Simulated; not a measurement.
**CH3Al (singlet): correlated methods under varied settings at distance Al1–H3 = 2.911 Å**

What do other methods and options give for CH3Al (singlet) at this geometry, and how long do they take?

The runs use an electronic-structure code, Gaussian basis; the settings change from run to run.

23 further runs of the same task are left out: 2 for a known fault of the program, 16 that didn't finish, 5 set aside as unsound or not needed.

## Step 1: What is computed

The geometry derives from a PBE0/def2-TZVP stationary point (not a proven minimum). One bond is set to the value named and the two fragments are kept rigid.

5 atoms, charge 0, spin multiplicity 1.

Atoms are counted from 1 here; the program's logs count them from 0.

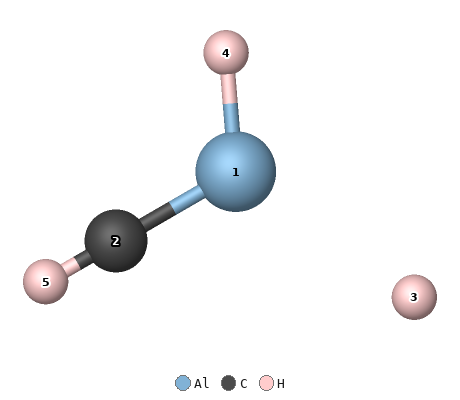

The geometry (aluminium light blue, carbon dark grey, hydrogen pink); atoms are numbered from 1 in the order of the file.

## Step 2: MP2 on RHF/def2-mTZVP

in.yaml reads:

```yaml
crystal:
  periodic: [false, false, false]
  atoms:
    - {symbol: Al, position_ang: [0.000000, -0.028839, 0.551837]}
    - {symbol: C, position_ang: [0.000000, -0.028839, -1.293210]}
    - {symbol: H, position_ang: [0.000000, 2.605791, 1.789837]}
    - {symbol: H, position_ang: [0.000000, -1.461315, 1.224951]}
    - {symbol: H, position_ang: [0.000000, -0.028839, -2.376899]}
basis:
  gaussian: {orbitals: def2-mTZVP}
magnetization: {spin_polarized: false}
correlation: {method: mp2, electrons: outside_noble_gas}
scf: {lower_state_search: full}
```

Launch:

```sh
dft run in.yaml --threads 1 --pin off --events-out ev --progress --plain --max-ram 2393MiB
```

The log of the run:

```text
Functional definition: HF
  name "HF"
  cite "Fock, Z. Phys. 61, 126 (1930) doi:10.1007/BF01340294"
  parent pbe
  exchange = exact_x
  correlation = 0
476 factors; integrals over basis functions are off by at most 1.2e-3 eV
mean field evaluation 1: about -7648.4288 eV, gradient 3.0e1 eV
mean field evaluation 2: about -7648.4314 eV, gradient 3.0e1 eV
mean field evaluation 4: about -7653.0343 eV, gradient 4.5e0 eV
mean field evaluation 8: about -7653.3199 eV, gradient 1.4e-1 eV
mean field evaluation 16: about -7652.4610 eV, gradient 7.3e-1 eV
mean field evaluation 32: about -7652.4620 eV, gradient 1.5e-5 eV
mean field evaluation 64: about -7653.3181 eV, gradient 2.6e-1 eV
mean field evaluation 96: about -7652.4619 eV, gradient 7.9e-2 eV
mean field -7653.32026161 eV, -281.2543320074 hartree, gradient 6.1e-6 eV, S^2 0.000000; 10 other end points of the search recorded, 0 dependent functions left out; unrestricted orbitals would lower it
unrestricted determinant -7655.23365662 eV, -281.3246479769 hartree, S^2 1.6942
6 core orbitals not correlated: weight in the atoms' cores, before any rotation towards them, 1.000 or more for the frozen orbitals, at most 0.000 for the correlated occupied ones
reference -7653.32026161 eV, -281.2543320074 hartree; 5, 5 occupied and 39, 39 virtual orbitals, 476 factors
second order -4.42880153 eV of doubles, -0.00000000 eV of singles
Total energy: -7657.74906314 eV, -281.4170874616 hartree
```

Wall time 0.9 s (1 thread of Arm Neoverse V1, shared host).

## Step 3: NEVPT2(2,4)/def2-SVP

in.yaml: that of step 2 with these lines changed.

```diff
@@ -9,5 +9,3 @@
 basis:
-  gaussian: {orbitals: def2-mTZVP}
-magnetization: {spin_polarized: false}
-correlation: {method: mp2, electrons: outside_noble_gas}
-scf: {lower_state_search: full}
+  gaussian: {orbitals: def2-SVP}
+correlation: {method: sc_nevpt2, electrons: outside_noble_gas, active_space: {window: {electrons: 2, orbitals: 4}, states: [{multiplicity: 1, weights: [1, 1, 1]}]}}
```

Same command.

The log of the run, shortened:

```text
Functional definition: HF
  name "HF"
  cite "Fock, Z. Phys. 61, 126 (1930) doi:10.1007/BF01340294"
  parent pbe
[...]
797 factors; integrals over basis functions are off by at most 2.1e-7 eV
[...]
mean field -7650.11323881 eV, -281.1364760933 hartree, gradient 4.6e-6 eV, S^2 0.000000; 10 other end points of the search recorded, 0 dependent functions left out; unrestricted orbitals would lower it
reference -7650.11323881 eV, -281.1364760933 hartree; 11, 11 occupied and 36, 36 virtual orbitals, 797 factors
state -7650.70561183 eV, -281.1582454003 hartree
state -7650.55168843 eV, -281.1525888196 hartree
state -7649.29387561 eV, -281.1063650512 hartree
state -7650.70561183 eV, -281.1582454003 hartree; corrected -7654.97155541 eV, -281.3150159352 hartree
state -7650.55168843 eV, -281.1525888196 hartree; corrected -7654.78612739 eV, -281.3082015814 hartree
state -7649.29387561 eV, -281.1063650512 hartree; corrected -7653.50264710 eV, -281.2610345503 hartree
state -7651.21826397 eV, -281.1770850189 hartree
state -7648.33816290 eV, -281.0712432569 hartree
state -7646.86780338 eV, -281.0172085410 hartree
state -7651.21826397 eV, -281.1770850189 hartree; corrected -7655.80438129 eV, -281.3456217219 hartree
state -7648.33816290 eV, -281.0712432569 hartree; corrected -7654.11988169 eV, -281.2837175034 hartree
state -7646.86780338 eV, -281.0172085410 hartree; corrected -7651.10423394 eV, -281.1728944926 hartree
state -7650.70561183 eV, -281.1582454003 hartree; corrected -7654.97155541 eV, -281.3150159352 hartree
state -7650.55168843 eV, -281.1525888196 hartree; corrected -7654.78612739 eV, -281.3082015814 hartree
state -7649.29387561 eV, -281.1063650512 hartree; corrected -7653.50264710 eV, -281.2610345503 hartree
[...]
Total energy: -7654.42010997 eV, -281.2947506890 hartree
```

Wall time 3.4 s (1 thread of Arm Neoverse V1, shared host).

From the report: 8 determinants; active occupations (of the averaged states) 0.99, 0.99, 0.01, 0.01.

## Step 4: CCSDT/STO-3G

in.yaml: that of step 3 with these lines changed.

```diff
@@ -9,3 +9,8 @@
 basis:
-  gaussian: {orbitals: def2-SVP}
-correlation: {method: sc_nevpt2, electrons: outside_noble_gas, active_space: {window: {electrons: 2, orbitals: 4}, states: [{multiplicity: 1, weights: [1, 1, 1]}]}}
+  gaussian: {orbitals: STO-3G}
+magnetization: {spin_polarized: false}
+hamiltonian: {xc: {name: PBE0}}
+correlation: {method: ccsdt, electrons: all}
+accuracy: high
+scf: {lower_state_search: off}
+output: {forces: true}
```

The command is unchanged.

The log of the run, shortened:

```text
Functional definition: PBE0
  name "PBE0"
  cite "Adamo & Barone, J. Chem. Phys. 110, 6158 (1999) doi:10.1063/1.478522"
  cite "Perdew, Burke & Ernzerhof, Phys. Rev. Lett. 77, 3865 (1996) doi:10.1103/PhysRevLett.77.3865"
  parent pbe
[...]
285 factors; integrals over basis functions are off by at most 2.3e-8 eV
[...]
mean field -7574.14337007 eV, -278.3446349113 hartree, gradient 3.5e-8 eV, S^2 0.000000; 0 other end points of the search recorded, 0 dependent functions left out; unrestricted orbitals would lower it
reference -7555.64051967 eV, -277.6646677009 hartree; 11, 11 occupied and 6, 6 virtual orbitals, 285 factors
second order -4.23903596 eV of doubles, -0.50152239 eV of singles
cycle   1  -4.17363744 eV  change    -1.0e0 eV  update   1.4e-1
[...]
cycle  50  -6.53344438 eV  change  -5.9e-10 eV  update   1.1e-9
WARN: these amplitudes may be one of several solutions (largest doubles amplitude 0.65, level shift 7.36 eV)
[...]
Total energy: -7562.17396405 eV, -277.9047673534 hartree
Atom 0 at     0.000000    -0.028839     0.551837 Å, force     0.000000    -0.517386    -2.572490 eV/Å
Atom 1 at     0.000000    -0.028839    -1.293210 Å, force    -0.000000    -0.405126     4.322857 eV/Å
Atom 2 at     0.000000     2.605791     1.789837 Å, force    -0.000000    -0.905553    -0.434863 eV/Å
Atom 3 at     0.000000    -1.461315     1.224951 Å, force    -0.000000     1.388759    -0.293400 eV/Å
Atom 4 at     0.000000    -0.028839    -2.376899 Å, force     0.000000     0.439306    -1.022105 eV/Å
Dipole moment:    -0.000000     0.233670     0.222940 e Å
Checks for a lower state left out: starts, cluster_reference, orbital_swaps, neighbouring_geometries, increment
```

Wall time 7 s (1 thread of Arm Neoverse V1, shared host).

From the report: correlation -6.5334 eV; T1 0.027; largest double amplitude 0.65. The orbitals are Kohn-Sham ones, so correlation energy and T1 don't compare with those on Hartree-Fock orbitals. The report flags that the cluster equations may have other roots.

## Step 5: CCSDT(Q)/B on RHF/6-31G*

in.yaml: that of step 4 with these lines changed.

```diff
@@ -9,8 +9,4 @@
 basis:
-  gaussian: {orbitals: STO-3G}
+  gaussian: {orbitals: "6-31G*"}
 magnetization: {spin_polarized: false}
-hamiltonian: {xc: {name: PBE0}}
-correlation: {method: ccsdt, electrons: all}
-accuracy: high
-scf: {lower_state_search: off}
-output: {forces: true}
+correlation: {method: ccsdt_q_b, electrons: valence}
```

Launched as before.

The log of the run, shortened:

```text
Functional definition: HF
  name "HF"
  cite "Fock, Z. Phys. 61, 126 (1930) doi:10.1007/BF01340294"
  parent pbe
[...]
718 factors; integrals over basis functions are off by at most 1.8e-7 eV
[...]
mean field -7652.52015772 eV, -281.2249287319 hartree, gradient 1.1e-6 eV, S^2 0.000000; 10 other end points of the search recorded, 0 dependent functions left out; unrestricted orbitals would lower it
[...]
determinant -7652.52015772 eV, -281.2249287319 hartree, with singles and doubles -7658.43095697 eV, -281.4421465977 hartree
determinant -7651.60289590 eV, -281.1912199815 hartree, with singles and doubles -7657.21875204 eV, -281.3975988882 hartree
unrestricted determinant -7654.49873159 eV, -281.2976399804 hartree, S^2 1.6908
6 core orbitals not correlated: weight in the atoms' cores, before any rotation towards them, 1.000 or more for the frozen orbitals, at most 0.000 for the correlated occupied ones
reference -7652.52015772 eV, -281.2249287319 hartree; 5, 5 occupied and 29, 29 virtual orbitals, 718 factors
second order -4.38828048 eV of doubles, -0.00000000 eV of singles
cycle   1  -5.16088992 eV  change   -7.7e-1 eV  update   1.4e-1
[...]
cycle  30  -6.37978292 eV  change   -1.6e-7 eV  update   3.7e-7
perturbative correction -0.05750647 eV, -0.0021133239 hartree
Total energy: -7658.95744712 eV, -281.4614947538 hartree
```

It took 8 s on 1 thread of Arm Neoverse V1, shared host.

From the report: correlation -6.4373 eV; T1 0.086; largest double amplitude 0.44.

## Step 6: The runs in one table

 † marks a result that the program doubts.

| level | correlated | functions | energy (eV) | time |
| --- | --- | --- | --- | --- |
| MP2 on RHF/def2-mTZVP | outside noble gas | 50 | -7657.7491 | 0.9 s |
| NEVPT2(2,4)/def2-SVP (mean of several states) | outside noble gas | 47 | -7654.4201 | 3.4 s |
| CCSDT/STO-3G (on PBE0 orbitals) † | all | 17 | -7562.1740 | 7 s |
| CCSDT(Q)/B on RHF/6-31G* | valence | 40 | -7658.9574 | 8 s |

## Step 7: Summary of results

| quantity | value |
| --- | --- |
| runs | 4 |
| quickest | MP2 on RHF/def2-mTZVP, 0.9 s |
| slowest | CCSDT(Q)/B on RHF/6-31G*, 8 s |

Total energies in different bases, with other cores or another treatment of relativity can't be set against each other. CCSDT(Q)/B on RHF/6-31G* took 9 times as long as MP2 on RHF/def2-mTZVP; the jobs differ in more than the method.
